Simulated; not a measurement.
# [Cu(CN)2]- (C2CuN2−): a spread of methods and bases

How do the results and run time of [Cu(CN)2]- (C2CuN2−) respond when the settings are drawn wide?

Program: an electronic-structure code, Gaussian basis. Level of theory: the settings change from run to run. These are calculated values, not measurements.

## Step 1: The molecule

An earlier r2SCAN-D4/def2-SVPD relaxation fixed the geometry.

5 atoms, charge -1, spin multiplicity 1.

Atoms are counted from 1 here; the program's logs count them from 0.

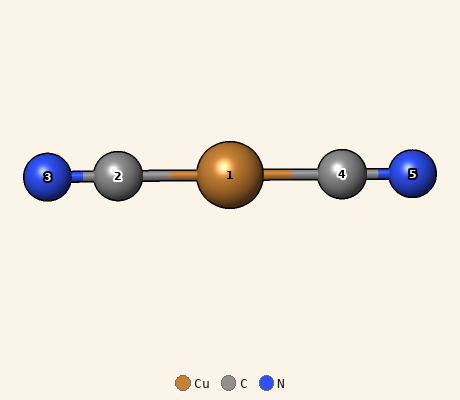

The geometry (copper orange, carbon grey, nitrogen blue); atoms are numbered from 1 in the order of the file.

## Step 2: wPBEh/aug-cc-pVDZ

Options: charge 0, multiplicity 2.

in.yaml

```yaml
crystal:
  periodic: [false, false, false]
  atoms:
    - {symbol: Cu, position_ang: [0.002971, 0.002515, -0.000020]}
    - {symbol: C, position_ang: [0.003278, 0.010632, 1.861844]}
    - {symbol: N, position_ang: [-0.002990, 0.013899, 3.034711]}
    - {symbol: C, position_ang: [-0.000211, -0.008547, -1.861846]}
    - {symbol: N, position_ang: [-0.003038, -0.018519, -3.034688]}
basis:
  gaussian: {orbitals: aug-cc-pVDZ}
magnetization: {spin_polarized: true, initial_magnetization: 1}
hamiltonian: {xc: {name: wPBEh}}
output: {forces: true}
```

Launch:

```sh
$ dft run in.yaml --threads 4 --pin off --events-out ev --progress --plain --max-ram 3916MiB
```

Output (excerpt; [...] marks lines left out):

```text
Functional definition: wPBEh
  name "wPBEh"
  cite "Heyd, Scuseria & Ernzerhof, J. Chem. Phys. 118, 8207 (2003) doi:10.1063/1.1564060"
  cite "Krukau, Vydrov, Izmaylov & Scuseria, J. Chem. Phys. 125, 224106 (2006) doi:10.1063/1.2404663"
  cite "Heyd & Scuseria, J. Chem. Phys. 120, 7274 (2004) doi:10.1063/1.1668634"
  cite "Ernzerhof & Perdew, J. Chem. Phys. 109, 3313 (1998) doi:10.1063/1.476928"
  cite "Perdew, Burke & Ernzerhof, Phys. Rev. Lett. 77, 3865 (1996) doi:10.1103/PhysRevLett.77.3865"
  parent pbe
[...]
1582 factors; integrals over basis functions are off by at most 6.5e-4 eV
170 factors; integrals over basis functions are off by at most 3.6e-6 eV
[...]
mean field -49682.11992176 eV, -1825.7842313745 hartree, gradient 1.6e-5 eV, S^2 0.753711; 8 other end points of the search recorded, 0 dependent functions left out
[...]
reference -49682.11998677 eV, -1825.7842337632 hartree; 28, 27 occupied and 123, 124 virtual orbitals, 1582 factors
Total energy: -49682.11998677 eV, -1825.7842337632 hartree
Atom 0 at     0.002971     0.002515    -0.000020 Å, force     0.001637    -0.000425     0.000340 eV/Å
Atom 1 at     0.003278     0.010632     1.861844 Å, force    -0.011305     0.003490     1.242647 eV/Å
Atom 2 at    -0.002990     0.013899     3.034711 Å, force     0.009537    -0.001830    -1.008276 eV/Å
Atom 3 at    -0.000211    -0.008547    -1.861846 Å, force    -0.002740    -0.011548    -1.242943 eV/Å
Atom 4 at    -0.003038    -0.018519    -3.034688 Å, force     0.002871     0.010312     1.008232 eV/Å
Dipole moment:     0.003855     0.003228    -0.000033 e Å
```

Wall time 19 s (4 threads of Arm Neoverse V2, shared host); peak memory 0.67 GiB.

Largest force 1.243 eV/Å, dipole 0.02 D, ⟨S²⟩ 0.754.

## Step 3: revPBE0/6-31G

Changes to in.yaml since step 2:

```diff
@@ -9,5 +9,6 @@
 basis:
-  gaussian: {orbitals: aug-cc-pVDZ}
-magnetization: {spin_polarized: true, initial_magnetization: 1}
-hamiltonian: {xc: {name: wPBEh}}
+  gaussian: {orbitals: 6-31G}
+total_charge: -1
+hamiltonian: {xc: {name: revPBE0}}
+scf: {omitted_lower_state_checks: [starts]}
 output: {forces: true}
```

The command is unchanged.

Output (excerpt; [...] marks lines left out):

```text
Functional definition: revPBE0
  name "revPBE0"
  cite "Zhang & Yang, Phys. Rev. Lett. 80, 890 (1998) doi:10.1103/PhysRevLett.80.890"
  cite "Adamo & Barone, J. Chem. Phys. 110, 6158 (1999) doi:10.1063/1.478522"
  cite "Perdew, Burke & Ernzerhof, Phys. Rev. Lett. 77, 3865 (1996) doi:10.1103/PhysRevLett.77.3865"
[...]
801 factors; integrals over basis functions are off by at most 1.9e-4 eV
[...]
mean field -49680.85362976 eV, -1825.7376960014 hartree, gradient 1.3e-5 eV, S^2 0.000000; 0 other end points of the search recorded, 0 dependent functions left out
[...]
reference -49680.85366624 eV, -1825.7376973423 hartree; 28, 28 occupied and 37, 37 virtual orbitals, 801 factors
Total energy: -49680.85366624 eV, -1825.7376973423 hartree
Atom 0 at     0.002971     0.002515    -0.000020 Å, force    -0.001239    -0.001723     0.000250 eV/Å
Atom 1 at     0.003278     0.010632     1.861844 Å, force     0.006078    -0.005551    -1.793508 eV/Å
Atom 2 at    -0.002990     0.013899     3.034711 Å, force    -0.006100     0.003833     1.286000 eV/Å
Atom 3 at    -0.000211    -0.008547    -1.861846 Å, force     0.004112     0.014017     1.793296 eV/Å
Atom 4 at    -0.003038    -0.018519    -3.034688 Å, force    -0.002852    -0.010576    -1.286038 eV/Å
Dipole moment:     0.003180     0.002660    -0.000014 e Å
Checks for a lower state left out: starts
```

Run time: 0.9 s. Hardware: 4 threads of Arm Neoverse V2, shared host.

Largest force 1.794 eV/Å.

## Step 4: RPA/def2-TZVP

Options: charge 0, multiplicity 2, restricted open-shell orbitals, correlated electrons set to all.

Changes to in.yaml since step 3:

```diff
@@ -9,6 +9,6 @@
 basis:
-  gaussian: {orbitals: 6-31G}
-total_charge: -1
-hamiltonian: {xc: {name: revPBE0}}
+  gaussian: {orbitals: def2-TZVP}
+magnetization: {spin_polarized: false, initial_magnetization: 1}
+hamiltonian: {xc: {name: HF}}
+correlation: {method: rpa, electrons: all}
 scf: {omitted_lower_state_checks: [starts]}
-output: {forces: true}
```

The command is unchanged.

Output:

```text
Functional definition: HF
  name "HF"
  cite "Fock, Z. Phys. 61, 126 (1930) doi:10.1007/BF01340294"
  parent pbe
  exchange = exact_x
  correlation = 0
these checks for a lower state are left out or cut short: starts
1259 factors; integrals over basis functions are off by at most 1.3e-3 eV
mean field evaluation 1: about -49613.7024 eV, gradient 6.1e1 eV
mean field evaluation 2: about -49613.7185 eV, gradient 6.1e1 eV
mean field evaluation 4: about -49616.1868 eV, gradient 3.3e1 eV
mean field evaluation 8: about -49623.2065 eV, gradient 1.0e1 eV
mean field evaluation 16: about -49623.5680 eV, gradient 1.5e-6 eV
mean field -49623.56799086 eV, -1823.6324876015 hartree, gradient 1.8e-6 eV, S^2 0.750000; 0 other end points of the search recorded, 0 dependent functions left out
mean field evaluation 32: about -49623.4470 eV, gradient 3.6e0 eV
mean field evaluation 64: about -49623.6678 eV, gradient 1.6e-1 eV
reference -49623.56799086 eV, -1823.6324876015 hartree; 28, 27 occupied and 141, 142 virtual orbitals, 1259 factors
Total energy: -49662.45066216 eV, -1825.0613994161 hartree
Checks for a lower state left out: starts
```

Run time: 12 s. Hardware: 4 threads of Arm Neoverse V2, shared host.

## Step 5: CAM-B3LYP/cc-pVDZ

Set apart from the defaults: a grid of angular degree 47.

Changes to in.yaml since step 4:

```diff
@@ -9,6 +9,5 @@
 basis:
-  gaussian: {orbitals: def2-TZVP}
-magnetization: {spin_polarized: false, initial_magnetization: 1}
-hamiltonian: {xc: {name: HF}}
-correlation: {method: rpa, electrons: all}
+  gaussian: {orbitals: cc-pVDZ, final_grid: {core_spheres: 20, valence_spheres: 16, degree: 47}}
+total_charge: -1
+hamiltonian: {xc: {name: CAM-B3LYP}}
 scf: {omitted_lower_state_checks: [starts]}
```

Same command.

Output (excerpt; [...] marks lines left out):

```text
Functional definition: CAM-B3LYP
  name "CAM-B3LYP"
  cite "Yanai, Tew & Handy, Chem. Phys. Lett. 393, 51 (2004) doi:10.1016/j.cplett.2004.06.011"
  cite "Iikura, Tsuneda, Yanai & Hirao, J. Chem. Phys. 115, 3540 (2001) doi:10.1063/1.1383587"
  cite "Becke, Phys. Rev. A 38, 3098 (1988) doi:10.1103/PhysRevA.38.3098"
  cite "Lee, Yang & Parr, Phys. Rev. B 37, 785 (1988) doi:10.1103/PhysRevB.37.785"
  cite "Vosko, Wilk & Nusair, Can. J. Phys. 58, 1200 (1980) doi:10.1139/p80-159"
[...]
  # Exact exchange under (alpha + beta erf(omega r))/r, Becke's under what is left of 1/r.
[...]
1008 factors; integrals over basis functions are off by at most 8.4e-4 eV
231 factors; integrals over basis functions are off by at most 3.1e-5 eV
[...]
mean field -49699.21311370 eV, -1826.4123945920 hartree, gradient 3.9e-5 eV, S^2 0.000000; 0 other end points of the search recorded, 0 dependent functions left out
reference -49699.21322726 eV, -1826.4123987652 hartree; 28, 28 occupied and 71, 71 virtual orbitals, 1008 factors
Total energy: -49699.21322726 eV, -1826.4123987652 hartree
Checks for a lower state left out: starts
```

It took 2 s on 4 threads of Arm Neoverse V2, shared host.

## Step 6: All runs side by side

| level | charge | multiplicity | geometry | functions | energy (eV) | time |
| --- | --- | --- | --- | --- | --- | --- |
| wPBEh/aug-cc-pVDZ | 0 | 2 | relaxed | 151 | -49682.120 | 19 s |
| revPBE0/6-31G | -1 | 1 | relaxed | 65 | -49680.854 | 0.9 s |
| RPA/def2-TZVP | 0 | 2 | relaxed | 169 | -49662.451 | 12 s |
| CAM-B3LYP/cc-pVDZ | -1 | 1 | relaxed | 99 | -49699.213 | 2 s |

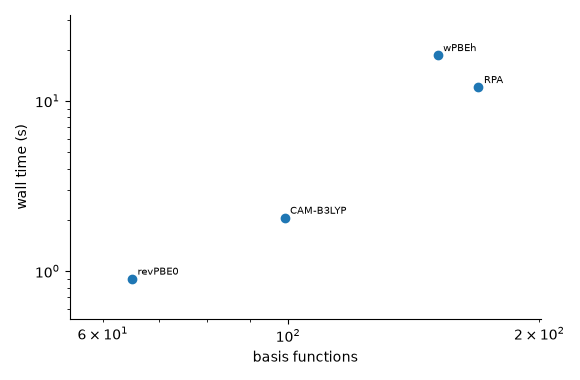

Wall time against the number of basis functions (shared host).

## Step 7: What came out

| quantity | value |
| --- | --- |
| runs | 4 |
| quickest | revPBE0/6-31G, 0.9 s |
| slowest | wPBEh/aug-cc-pVDZ, 19 s |
| spread of total energies, same state and geometry | 18.4 eV |

Run time spans a factor of 21, from revPBE0/6-31G to wPBEh/aug-cc-pVDZ. The jobs differ in tasks and options as well as level. Total energies at one charge and spin differ by 18 eV between levels, so only differences within one level mean anything. At the r2SCAN-D4/def2-SVPD geometry and in the same state, the sound runs without point charges leave forces up to 1.79 eV/Å (revPBE0/6-31G).
